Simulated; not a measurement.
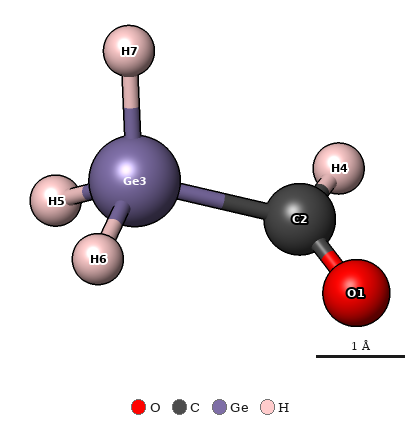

The structure (ball-and-stick view, seen at a tilt; atoms are numbered from 1 in the order of the input). Sticks mark near contacts. Bond lengths as drawn: C–Ge 2.01 Å, C–H 1.12 Å, C–O 1.20 Å and Ge–H 1.53 to 1.54 Å.

**Run report: CH4GeO, single-point calculation**

- system: CH4GeO
- method: RKS PBE0-D4/def2-TZVPP

The geometry comes from this level: PBE0-D4/def2-TZVP.

### The input
```yaml
crystal:
  periodic: [false, false, false]
  atoms:
    - {symbol: O, position_ang: [-0.859567, -1.515693, 1.178434]}
    - {symbol: C, position_ang: [-0.445568, -1.096545, 0.134463]}
    - {symbol: Ge, position_ang: [0.302932, 0.752451, -0.080273]}
    - {symbol: H, position_ang: [-0.466774, -1.745284, -0.773500]}
    - {symbol: H, position_ang: [-0.529620, 1.494532, -1.139038]}
    - {symbol: H, position_ang: [0.249170, 1.474502, 1.269013]}
    - {symbol: H, position_ang: [1.749427, 0.636039, -0.589100]}
basis:
  gaussian: {orbitals: def2-TZVPP}
hamiltonian: {xc: pbe0, dispersion: d4}
output: {orbitals: {seedname: orbitals}}
```

Hardware: 2 threads of Arm Neoverse V2, 23 GiB of memory available, shared host.

Run as:
```bash
dft run in.yaml --threads 2 --pin off --events-out ev --progress --plain --max-ram 4352MiB
```

### What the program printed
```
Functional definition: PBE0
  name "PBE0"
  cite "Adamo & Barone, J. Chem. Phys. 110, 6158 (1999) doi:10.1063/1.478522"
  cite "Perdew, Burke & Ernzerhof, Phys. Rev. Lett. 77, 3865 (1996) doi:10.1103/PhysRevLett.77.3865"
  parent pbe
  parameter a = 0.25
  parameter kappa = 0.804
  parameter beta = 0.06672455060314922
  exchange = (1 - a)*pbe_x(kappa = kappa, mu = beta*pi^2/3) + a*exact_x
  correlation = pbe_c(beta = beta)
968 factors; their error is unknown
mean field evaluation 1: about -59653.3963 eV, gradient 4.4e1 eV
mean field evaluation 2: about -59645.2857 eV, gradient 7.9e1 eV
mean field evaluation 4: about -59656.6289 eV, gradient 4.1e0 eV
mean field evaluation 8: about -59656.9381 eV, gradient 3.0e-1 eV
mean field -59656.93823260 eV, -2192.3520431231 hartree, gradient 3.1e-5 eV, S^2 0.000000; 0 other end points of the search recorded, 0 dependent functions left out
reference -59656.93826052 eV, -2192.3520441489 hartree; 25, 25 occupied and 141, 141 virtual orbitals, 968 factors
Total energy: -59657.02355505 eV, -2192.3551786651 hartree
```

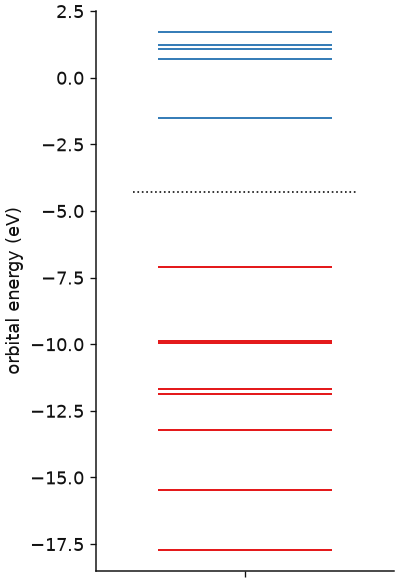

Orbital energies near the frontier; the dotted line parts filled from empty levels, and levels within 0.02 eV of each other stand side by side. Highest filled −7.09 eV, lowest empty −1.50 eV, 5.59 eV apart.

### Summary

| quantity | value |
| --- | --- |
| outcome | converged |
| total energy | −59657.0236 eV |
| mean-field energy | −59656.9383 eV |
| dispersion energy | −0.0853 eV |
| SCF solution under orbital rotations | stable |
| HOMO | −7.09 eV |
| LUMO | −1.50 eV |
| wall time | 2.1 s (CPU time 4 s) |
| peak memory | 0.32 GiB |
